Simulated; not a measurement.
## vanadium_Ca in CaC2 (C2/m), charge −1

Wanted: the geometry of vanadium_Ca at charge −1 in CaC2 (C2/m), and the states that it brings. We take a cell of 108 host atoms with 1 Ca taken out and 1 V put in.

Calculated with an electronic-structure code; plane-wave PAW DFT, PBEsol; relaxation and single points of a defect supercell at fixed charge in a uniform background.

**1. Set-up**

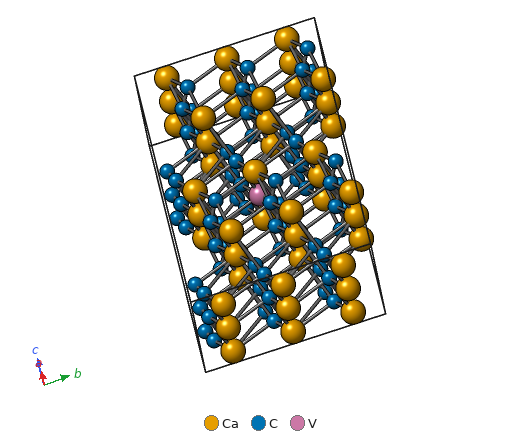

The cell as given, from a free direction (calcium orange, carbon blue, vanadium pink). Some periodic images of atoms are drawn too.

The cell holds 108 atoms: 35 Ca, 72 C and 1 V. Cell: a = 12.025 Å, b = 12.025 Å, c = 14.690 Å, α = 104.8°, β = 104.8°, γ = 56.2°. It derives from CaC2 (space group C2/m). Nearest the centre at fractional (0.266, 0.600, 0.377): V13 at 0.00 Å, C18 at 2.54 Å, C27 at 2.58 Å, C51 at 2.58 Å, C54 at 2.68 Å, C30 at 2.68 Å, C16 at 2.71 Å, C63 at 2.73 Å. The cell carries charge −1.

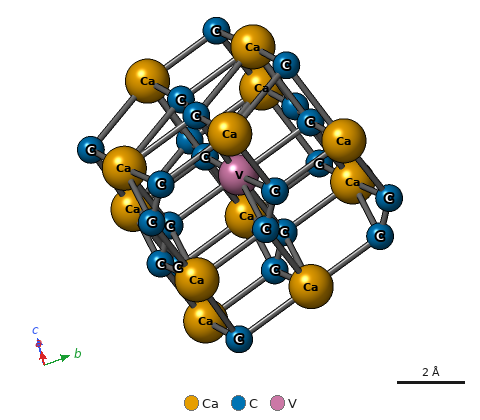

The atoms within 5 Å of the centre.

Screening for the image-charge correction: ε∞ = principal values (3.70, 4.21, 4.34), ε0 = principal values (8.41, 9.15, 10.14), from a response run on this crystal (DFPT, PBEsol) at that run's own cell.

The cell's shortest repeat is 11.3 Å.

Spin is on, and the cell's moment is fixed at 2 μB.

**2. Relaxation, PBEsol**

Random displacements of about 0.08 Å break the site symmetry at the start, so that the relaxation can reach a distorted minimum if there is one. Forces are taken at the zone centre alone. The cell holds 1 electron more than the neutral one, with a uniform background that keeps it neutral on the whole. The moment is locked at 2 μB to get this spin state; other moments, where tried, are runs of their own.

The input, qm1_M2.relax_smeared/input.yaml:

```yaml
crystal:
  lattice:
    - [10.60621264, -5.66648367, 0.0045934]
    - [10.60621264, 5.66648367, 0.0045934]
    - [-4.26982493, 0.0, 14.05625612]
  atoms:
    - { symbol: Ca, position: [0.26642918, 0.26642918, 0.37669103] }
    - { symbol: Ca, position: [0.06690415, 0.06690415, 0.12330897] }
    - { symbol: C, position: [0.02675167, 0.02675167, 0.28269189] }
    - { symbol: C, position: [0.30658166, 0.30658166, 0.21730811] }
[... 3 atom lines left out ...]
    - { symbol: Ca, position: [0.06690415, 0.06690415, 0.62330897] }
[... 4 atom lines left out ...]
    - { symbol: V, position: [0.26642918, 0.59976252, 0.37669103], spin: 2.0 }
    - { symbol: Ca, position: [0.06690415, 0.40023748, 0.12330897] }
    - { symbol: C, position: [0.02675167, 0.36008501, 0.28269189] }
    - { symbol: C, position: [0.30658166, 0.63991499, 0.21730811] }
    - { symbol: C, position: [0.15029167, 0.48362501, 0.02949136] }
    - { symbol: C, position: [0.18304166, 0.51637499, 0.47050864] }
[... 3 atom lines left out ...]
    - { symbol: C, position: [0.30658166, 0.63991499, 0.71730811] }
    - { symbol: C, position: [0.15029167, 0.48362501, 0.52949136] }
    - { symbol: C, position: [0.18304166, 0.51637499, 0.97050864] }
    - { symbol: Ca, position: [0.26642918, 0.93309585, 0.37669103] }
    - { symbol: Ca, position: [0.06690415, 0.73357082, 0.12330897] }
    - { symbol: C, position: [0.02675167, 0.69341834, 0.28269189] }
[... 1 atom line left out ...]
    - { symbol: C, position: [0.15029167, 0.81695834, 0.02949136] }
    - { symbol: C, position: [0.18304166, 0.84970833, 0.47050864] }
[... 1 atom line left out ...]
    - { symbol: Ca, position: [0.06690415, 0.73357082, 0.62330897] }
[... 2 atom lines left out ...]
    - { symbol: C, position: [0.15029167, 0.81695834, 0.52949136] }
[... 1 atom line left out ...]
    - { symbol: Ca, position: [0.59976252, 0.26642918, 0.37669103] }
[... 2 atom lines left out ...]
    - { symbol: C, position: [0.63991499, 0.30658166, 0.21730811] }
[... 1 atom line left out ...]
    - { symbol: C, position: [0.51637499, 0.18304166, 0.47050864] }
[... 4 atom lines left out ...]
    - { symbol: C, position: [0.48362501, 0.15029167, 0.52949136] }
[... 1 atom line left out ...]
    - { symbol: Ca, position: [0.59976252, 0.59976252, 0.37669103] }
    - { symbol: Ca, position: [0.40023748, 0.40023748, 0.12330897] }
    - { symbol: C, position: [0.36008501, 0.36008501, 0.28269189] }
[... 1 atom line left out ...]
    - { symbol: C, position: [0.48362501, 0.48362501, 0.02949136] }
    - { symbol: C, position: [0.51637499, 0.51637499, 0.47050864] }
[... 1 atom line left out ...]
    - { symbol: Ca, position: [0.40023748, 0.40023748, 0.62330897] }
[... 2 atom lines left out ...]
    - { symbol: C, position: [0.48362501, 0.48362501, 0.52949136] }
[... 2 atom lines left out ...]
    - { symbol: Ca, position: [0.40023748, 0.73357082, 0.12330897] }
    - { symbol: C, position: [0.36008501, 0.69341834, 0.28269189] }
[... 2 atom lines left out ...]
    - { symbol: C, position: [0.51637499, 0.84970833, 0.47050864] }
[... 1 atom line left out ...]
    - { symbol: Ca, position: [0.40023748, 0.73357082, 0.62330897] }
    - { symbol: C, position: [0.36008501, 0.69341834, 0.78269189] }
[... 1 atom line left out ...]
    - { symbol: C, position: [0.48362501, 0.81695834, 0.52949136] }
[... 13 atom lines left out ...]
    - { symbol: Ca, position: [0.93309585, 0.59976252, 0.37669103] }
[... 1 atom line left out ...]
    - { symbol: C, position: [0.69341834, 0.36008501, 0.28269189] }
    - { symbol: C, position: [0.97324833, 0.63991499, 0.21730811] }
[... 3 atom lines left out ...]
    - { symbol: Ca, position: [0.73357082, 0.40023748, 0.62330897] }
[... 4 atom lines left out ...]
    - { symbol: Ca, position: [0.93309585, 0.93309585, 0.37669103] }
[... 2 atom lines left out ...]
    - { symbol: C, position: [0.97324833, 0.97324833, 0.21730811] }
[... 1 atom line left out ...]
    - { symbol: C, position: [0.84970833, 0.84970833, 0.47050864] }
[... 4 atom lines left out ...]
    - { symbol: C, position: [0.81695834, 0.81695834, 0.52949136] }
    - { symbol: C, position: [0.84970833, 0.84970833, 0.97050864] }
  host:
    repeats: [3, 3, 2]
    atoms:
      - { symbol: Ca, position: [0.79928755, 0.79928755, 0.75338206] }
      - { symbol: Ca, position: [0.20071245, 0.20071245, 0.24661794] }
      - { symbol: C, position: [0.08025502, 0.08025502, 0.56538377] }
      - { symbol: C, position: [0.91974498, 0.91974498, 0.43461623] }
      - { symbol: C, position: [0.45087502, 0.45087502, 0.05898271] }
      - { symbol: C, position: [0.54912498, 0.54912498, 0.94101729] }
total_charge: -1
basis:
  ecutwfc: 420
  xc_grid: 2
hamiltonian:
  xc: pbesol
kpoints:
  mp_grid: { grid: [1, 1, 1] }
magnetization:
  spin_polarized: true
  initial_magnetization: 2
  spin_locking: { lock_magnetization: hard }
scf:
  occupations: { method: fermi_dirac, width: 0.01 }
  max_iter: 60
output:
  forces: true
  charged_corrections:
    epsilon: [[4.32, 0.0, -0.05], [0.0, 3.7, 0.0], [-0.05, 0.0, 4.23]]
    static_epsilon: [[8.89, 0.0, 0.78], [0.0, 9.15, 0.0], [0.78, 0.0, 9.66]]
    defect_position: [0.266429, 0.599763, 0.376691]
relax:
  f_tol: 0.01
  max_steps: 80
  random_displacement: { amplitude: 0.08, seed: 8 }
checkpoint:
  write: "../qm1_M2.relax_smeared.run"
  compress: false
  write_wavefunctions: true
  write_every: 100000
```

The run is started by

```
$ dft run input.yaml --threads 4 --pin off --max-ram 7536MiB --backend cpu --events-out ev --progress --plain --runs-dir out
```

Numbers of over 12 decimals in the logs are rounded to 6 here.

Output:

```text
[... repeated set-up lines and file paths are left out, and long positions are rounded to six places ...]
Engine: dft, x86_64-unknown-linux-gnu
Pseudopotentials: kind: paw
Pseudopotential: Ca, paw, valence charge 10, recommended cutoff 420 eV (normal), Ca.paw
Pseudopotential: C, paw, valence charge 4, recommended cutoff 420 eV (normal), C.paw
Pseudopotential: V, paw, valence charge 13, recommended cutoff 420 eV (normal), V.paw
Functional definition: PBEsol
  exchange = pbesol_x
  correlation = pbesol_c
Crystal: 108 atoms, lattice volume = 1689.782 Å³
Basis set: ecut = 420 eV, 32995 PW (Γ), exchange–correlation on 162×162×200 points (8 copies of the dense FFT grid, shifted against one another)
Bands: 435, of which v1, the nominal top of the filled ones, is band 326 counted from 1 (325 counted from 0)
Symmetry: 1 space group operations
k-points: 1
Non-local potential: Ca, projectors of the file, l = 0: 3, l = 1: 2, l = 2: 2
Non-local potential: C, projectors of the file, l = 0: 2, l = 1: 2, l = 2: 1
Non-local potential: V, projectors of the file, l = 0: 3, l = 1: 2, l = 2: 3, l = 3: 1
PAW form: soft (Blöchl's): semilocal exchange-correlation on the pseudo side does not see the compensation charge
PAW frozen core: Ca, regenerated for the run's functional, and the local potential with it (the file was generated under x = pbe(κ = 0.804, μ = 0.219515), c = pbe(β = 0.066725))
PAW frozen core: C, regenerated for the run's functional, and the local potential with it (the file was generated under x = pbe(κ = 0.804, μ = 0.219515), c = pbe(β = 0.066725))
PAW frozen core: V, regenerated for the run's functional, and the local potential with it (the file was generated under x = pbe(κ = 0.804, μ = 0.219515), c = pbe(β = 0.066725))
PAW one-centre angular grid: Ca, 110 points (default); XC on 64 Gauss nodes
PAW one-centre angular grid: C, 110 points (default); XC on 64 Gauss nodes
PAW one-centre angular grid: V, 590 points (default); XC on 64 Gauss nodes
Initial density: superposition of atomic densities (chi_scale 0.1, normalization cell, long waves kept (reshape's long-wave potential 0.23 eV rms))
Starting moments: Σ|m| = 2 μB on 1 of 108 sites
Initial wavefunctions: pseudopotential atomic-orbital guess
Functional: x = pbesol(κ = 0.804, μ = 0.123457), c = pbesol(β = 0.046)
SCF iter   1: F=—  HF=-83439.758529 eV  |F-HF|=—  |Δ(HF+E_count)|=         —  Δρ=5.27e-2 (↑5.27e-2 ↓4.07e-2)  dr2=1.86e2  dr2_m=3.26e0  M=2.000 μB ∫|m|=2.103 μB  β_m=0.30  ethr=3.10e-3  ⟨swp⟩=5.0  Hψ=3218  notcnv=0  defer=165
preconditioner: auto → Resta (q_TF=auto, 2.328 Å⁻¹)  ε∞=4.5  [insulator: Δε(μ)=0.075 eV  Ē_g=9.122 eV  σ=0.010 eV  W_gap=0.95  n_scr=362 (ndim 8)  ℏωp=17.1 eV  f_vac=0.000  D(μ)=4.52/eV (n_scr^D=10)  ε∞_Penn≈4.5]
spin=Collinear: Resta preconditioning applied to the charge; magnetization (m = ρ↑ − ρ↓) channel mixes plain (no charge-response kernel on spin).
SCF iter   2: F=—  HF=-83423.081450 eV  |F-HF|=—  |Δ(HF+E_count)|=    1.67e1  Δρ=5.14e-2 (↑4.79e-2 ↓5.14e-2)  dr2=2.35e2  dr2_m=1.57e-1  M=2.000 μB ∫|m|=2.608 μB  β_m=0.27  ethr=3.10e-3  ⟨swp⟩=4.0  Hψ=1787  notcnv=0  defer=204
SCF iter   3: F=—  HF=-83417.471185 eV  |F-HF|=—  |Δ(HF+E_count)|=    5.61e0  Δρ=3.89e-2 (↑3.89e-2 ↓2.57e-2)  dr2=1.09e2  dr2_m=1.58e0  M=2.000 μB ∫|m|=2.066 μB  β_m=0.26  ethr=3.10e-3  ⟨swp⟩=4.0  Hψ=1674  notcnv=0  defer=204
SCF iter   4: F=—  HF=-83406.042487 eV  |F-HF|=—  |Δ(HF+E_count)|=    1.14e1  Δρ=2.84e-2 (↑2.84e-2 ↓1.80e-2)  dr2=6.76e1  dr2_m=6.10e-1  M=2.000 μB ∫|m|=2.074 μB  β_m=0.45  ethr=3.10e-3  ⟨swp⟩=4.0  Hψ=1384  notcnv=0  defer=204
SCF iter   5: F=—  HF=-83401.761897 eV  |F-HF|=—  |Δ(HF+E_count)|=    4.28e0  Δρ=1.79e-2 (↑1.79e-2 ↓6.65e-3)  dr2=1.60e1  dr2_m=1.31e0  M=2.000 μB ∫|m|=2.292 μB  β_m=0.56  ethr=3.10e-3  ⟨swp⟩=3.0  Hψ=1938  notcnv=0  defer=204
SCF iter   6: F=—  HF=-83402.234627 eV  |F-HF|=—  |Δ(HF+E_count)|=   4.73e-1  Δρ=1.88e-2 (↑1.88e-2 ↓5.98e-3)  dr2=2.10e1  dr2_m=8.62e-1  M=2.000 μB ∫|m|=2.411 μB  β_m=0.78  ethr=2.45e-3  ⟨swp⟩=2.0  Hψ=1018  notcnv=0  defer=204
SCF iter   7: F=—  HF=-83401.550035 eV  |F-HF|=—  |Δ(HF+E_count)|=   6.85e-1  Δρ=1.02e-2 (↑1.02e-2 ↓2.13e-3)  dr2=6.10e0  dr2_m=3.04e-1  M=2.000 μB ∫|m|=2.790 μB  β_m=0.84  ethr=2.45e-3  ⟨swp⟩=3.0  Hψ=1196  notcnv=0  defer=201
SCF iter   8: F=—  HF=-83401.354874 eV  |F-HF|=—  |Δ(HF+E_count)|=   1.95e-1  Δρ=5.29e-3 (↑5.29e-3 ↓4.41e-3)  dr2=4.36e-1  dr2_m=2.89e-1  M=2.000 μB ∫|m|=3.692 μB  β_m=0.92  ethr=9.35e-4  ⟨swp⟩=2.0  Hψ=1099  notcnv=0  defer=205
SCF iter   9: F=—  HF=-83401.497488 eV  |F-HF|=—  |Δ(HF+E_count)|=   1.43e-1  Δρ=3.21e-3 (↑3.21e-3 ↓1.43e-3)  dr2=1.90e-1  dr2_m=6.46e-2  M=2.000 μB ∫|m|=4.061 μB  β_m=0.96  ethr=6.68e-5  ⟨swp⟩=5.0  Hψ=1351  notcnv=0  defer=205
SCF iter  10: F=—  HF=-83401.500347 eV  |F-HF|=—  |Δ(HF+E_count)|=   2.86e-3  Δρ=1.90e-3 (↑1.88e-3 ↓1.90e-3)  dr2=1.30e-1  dr2_m=3.51e-2  M=2.000 μB ∫|m|=4.257 μB  β_m=0.79  ethr=2.92e-5  ⟨swp⟩=3.5  Hψ=1674  notcnv=0  defer=206
SCF iter  11: F=—  HF=-83401.494677 eV  |F-HF|=—  |Δ(HF+E_count)|=   5.67e-3  Δρ=1.45e-3 (↑1.45e-3 ↓7.79e-4)  dr2=4.48e-2  dr2_m=1.71e-2  M=2.000 μB ∫|m|=4.124 μB  β_m=0.73  ethr=2.00e-5  ⟨swp⟩=4.5  Hψ=1349  notcnv=0  defer=206
[...]
relax step   9: F+E_penalty+E_count = -83411.23320808 eV  Δ(F+E_penalty+E_count) = -3.182e-3 eV  max|allowed force component| = 1.409e-1 eV/Å  Δτ_max = 0.0220 Å  (9 SCF iters, dr2 threshold 2.64e-7 eV, accepted)
relax step  10: F+E_penalty+E_count = -83411.23616958 eV  Δ(F+E_penalty+E_count) = -2.961e-3 eV  max|allowed force component| = 7.500e-2 eV/Å  Δτ_max = 0.0133 Å  (7 SCF iters, dr2 threshold 2.08e-6 eV, accepted)
relax step  11: F+E_penalty+E_count = -83411.23842309 eV  Δ(F+E_penalty+E_count) = -2.254e-3 eV  max|allowed force component| = 2.790e-2 eV/Å  Δτ_max = 0.0266 Å  (7 SCF iters, dr2 threshold 1.59e-6 eV, accepted)
relax step  12: F+E_penalty+E_count = -83411.23871124 eV  Δ(F+E_penalty+E_count) = -2.882e-4 eV  max|allowed force component| = 1.261e-2 eV/Å  Δτ_max = 0.0087 Å  (8 SCF iters, dr2 threshold 1.08e-7 eV, accepted)
[...]
relax step  13: F+E_penalty+E_count = -83411.23884910 eV  Δ(F+E_penalty+E_count) = -1.379e-4 eV  max|allowed force component| = 8.573e-3 eV/Å  Δτ_max = 0.0023 Å  (8 SCF iters, accepted)
NSCF: frozen V_eff on 1 k-points
the band table was solved once a step of the walk had ended and its energy, with any forces and stress, was formed, with the checks that follow a solve (3585 applications of the Hamiltonian). They found nothing against the state; [...]
SCF converged after 8 iterations
Stability checked in part: among states of this total moment the steps that led to this state did not find it unstable. No probe was made; neither looks for a lower state of another moment (fixed_total_moment; see scf.lower_state_search)
Magnetization: 2.0000 μB (327.0000 up, 325.0000 down)
Absolute magnetization: 2.9806 μB (∫|ρ↑−ρ↓|, with the PAW one-centre terms)
Spin contamination: 0.2254 ħ² per cell (⟨S²⟩ above its minimum at these occupations)
Per-site moments (μB) at R_I (Å): [(-0.00261648, 1.044399), (-0.00184391, 1.050271), (-0.000399257, 0.518028), [... 105 left out ...]
Free energy (F): -83411.238849 eV
Harris-Foulkes:  -83411.238849 eV  (|F-HF|=3.47e-8)
Internal energy: -83411.237834 eV  (E = F + TS)
E sigma→0 (E₀):  -83411.238341 eV
Entropy (-TS):   -0.001015 eV (-0.009 meV/atom)
Fermi energy:    6.683098 (↑ 6.575567, ↓ 6.683098) eV
--- Per-component energies (eV) ---
  E_band       = -5474.635979
  E_kinetic    = 16281.611345
  E_local      = -35512.453711  (includes V_loc(G=0)·N_el)
  E_nonlocal   = 4240.119958
  E_hartree    = 11375.215325
  E_xc         = -8260.024293
  E_vxc        = -10316.877873  (∫ρ·V_xc dr)
  E_paw        = -37211.527261  (= ΣΔE_a)
  E_vpaw       = -2917.476444  (= ΣTr[D̂ρ^β])
  E_aug_tail   = 0.000560  (compensation charges beyond the density's cutoff)
  E_ewald      = -34330.006474
  E_core_change = 5.826717  (= ΣΔE_core)
  E_smearing   = -0.001015  (= −TS)
  E_closure    = 0.000000  (closes the sum)
  E_deformation_potential = -14.407132  (in the stress; not in F)
  Σ components = -83411.238849   (vs F -83411.238849, Δ=0.00e0)
--- Forces (eV/Å), atoms counted from 1 ---
  atom   1  Ca    -0.00130550     0.00147997    -0.00012502
  atom   2  Ca    -0.00078676    -0.00023603     0.00066525
  [... 10 atoms left out ...]
  atom  13  V      0.00310827    -0.00024977     0.00374014
  [... 2 atoms left out ...]
  atom  16  C     -0.00073339     0.00107387    -0.00085102
  [... 1 atom left out ...]
  atom  18  C      0.00326408    -0.00035648    -0.00113679
  [... 8 atoms left out ...]
  atom  27  C     -0.00473811     0.00380144    -0.00379249
  [... 2 atoms left out ...]
  atom  30  C      0.00192102    -0.00048535    -0.00389548
  [... 4 atoms left out ...]
  atom  35  C     -0.00257067    -0.00013405     0.00378206
  [... 15 atoms left out ...]
  atom  51  C     -0.00563298    -0.00390462    -0.00306550
  [... 2 atoms left out ...]
  atom  54  C      0.00847638    -0.00074979    -0.00655644
  [... 4 atoms left out ...]
  atom  59  C     -0.00857344     0.00215343     0.00569892
  [... 3 atoms left out ...]
  atom  63  C      0.00198578    -0.00156285    -0.00041118
  [... 45 atoms left out ...]
  max |Σ_I F_I| component: 9.77e-5 eV/Å
--- Charged-cell corrections in eV (Makov–Payne, q = -1.000 e, ε = [[8.890, 0.000, 0.780], [0.000, 9.150, 0.000], [0.780, 0.000, 9.660]]) ---
  F (periodic)     = -83411.238849  (uncorrected; the corrections below are reported, never added to it)
  E_corr1          = +0.184992  (monopole, q²α_M/2ε̄L, of the cell on which ε is isotropic)
  F Makov-Payne    = -83411.053857  (F + E_corr1; no measured alignment; for a localised charge, not one spread in a band: unchecked)
  no potential alignment in this run, which stands beside a crystal: run the host's input off dft write-host-input, and read the two finished runs by dft place-levels (neither reads a slab, a wire or a sheet, whose cell leaves a vacuum)
--- Band table (eV) ---
  k-point 0 ↑: bands = ["-57.9839", "-34.0340", "-33.7887", "-33.7483", [... 427 left out ...] "11.2830", "11.2976", "11.3122", "11.3166"]
  k-point 0 ↓: bands = ["-56.4131", "-34.0282", "-33.7863", "-33.7498", [... 427 left out ...] "11.2848", "11.2992", "11.3194", "11.3228"]
--- Relaxed structure (13 steps of the walk, 11 accepted, 0 SCFs on fresh bases) ---
  F+E_penalty+E_count = -83411.23884910 eV   max|allowed force component| = 8.573e-3 eV/Å
  atoms:
    - { symbol: Ca, position: [0.264213, 0.273408, 0.380657] }
    - { symbol: Ca, position: [0.070455, 0.067837, 0.125104] }
    [... 10 atoms left out ...]
    - { symbol: V, position: [0.259618, 0.592246, 0.382527] }
    [... 2 atoms left out ...]
    - { symbol: C, position: [0.304239, 0.630652, 0.224392] }
    [... 1 atom left out ...]
    - { symbol: C, position: [0.198012, 0.530713, 0.466801] }
    [... 8 atoms left out ...]
    - { symbol: C, position: [0.078691, 0.648682, 0.293306] }
    [... 2 atoms left out ...]
    - { symbol: C, position: [0.183785, 0.832668, 0.458657] }
    [... 4 atoms left out ...]
    - { symbol: C, position: [0.153692, 0.799264, 0.519656] }
    [... 15 atoms left out ...]
    - { symbol: C, position: [0.314724, 0.413047, 0.292876] }
    [... 2 atoms left out ...]
    - { symbol: C, position: [0.492197, 0.519178, 0.456607] }
    [... 4 atoms left out ...]
    - { symbol: C, position: [0.469593, 0.484549, 0.521004] }
    [... 3 atoms left out ...]
    - { symbol: C, position: [0.350364, 0.693680, 0.288087] }
    [... 45 atoms left out ...]
```

The job ended after 4.6 min (4 threads of AMD EPYC 9R14 (Zen 4), shared host; peak memory 4.2 GiB; 18 min of CPU time).

Step by step:

```tsv
step	energy less that of the first step (eV)	largest force component (eV/Å)
1	0.0000	8.4679
2	-8.1967	1.7252
3	-9.3451	0.9338
4	-9.6208	0.7409
5	-9.6016	0.5770
6	-9.7168	0.1930
7	-9.7101	0.4225
8	-9.7307	0.0624
9	-9.7339	0.1409
10	-9.7368	0.0750
11	-9.7391	0.0279
12	-9.7394	0.0126
13	-9.7395	0.0086
```

Relaxation steps 5, 7 were tried and not accepted.

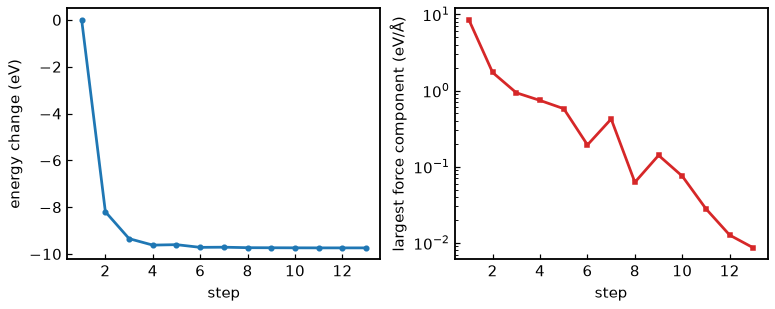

Energy and largest force along the relaxation.

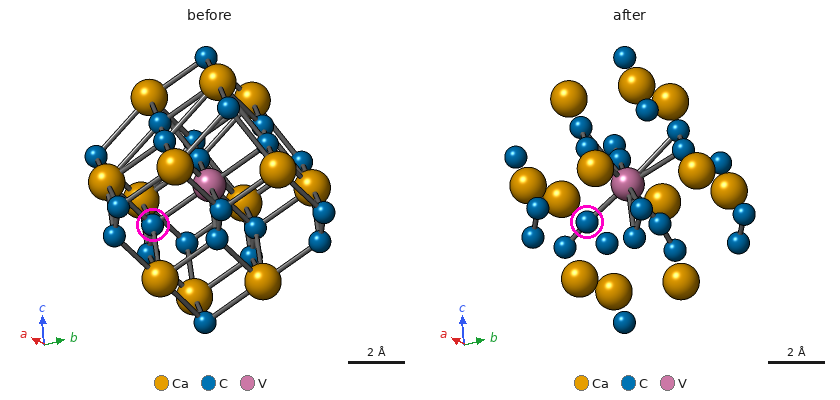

Before and after: the atoms that start within 5 Å of the centre. C51, which moves most, is ringed if it is among them.

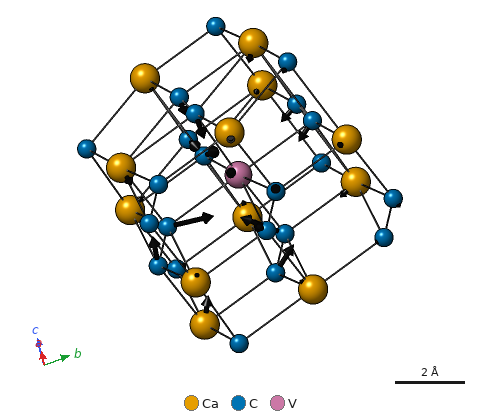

Displacements in the relaxation from the typed sites near the centre, exaggerated, the mean shift taken out; the longest in the cell stands for 0.58 Å.

The atoms that moved most (Å, from the sites as typed, ahead of the random displacement, the mean shift of all atoms taken out):

```tsv
atom	dx	dy	dz	length
C51	0.045	0.556	0.141	0.576
C27	0.039	-0.549	0.147	0.570
C4	0.212	-0.134	0.235	0.344
C88	0.207	0.129	0.239	0.341
C18	0.335	-0.005	-0.054	0.339
C54	-0.159	0.152	-0.197	0.295
C23	0.210	-0.003	-0.176	0.274
Ca14	0.137	-0.014	0.196	0.240
```

The largest force component ends at 0.0086 eV/Å, within the tolerance of 0.01 eV/Å. The energy fell by 9.74 eV, counted from the randomly displaced start.

Neighbours of V13 at the end:

```tsv
atom	distance (Å)
C18	2.044
C51	2.055
C27	2.065
C54	2.445
C30	2.525
C35	2.664
C59	2.697
C16	2.713
```

[end of part 1 of 2]

[Logs are printed without paths, hosts, clocks, repeated set-up lines and the standing remarks that a program may print on its own settings, such as how far it seeks lower states.]

[Hosts, paths, dates, database ids (printed as entryN), source tags and the programs' standing remarks are cut or masked in the printed files.]

[A defect's name tells the site on which it was built; relaxed atoms can leave that site.]

[For some hosts the program warned that the k-mesh of the response run may be too coarse for force constants and the static dielectric constant; such warnings are not shown here.]
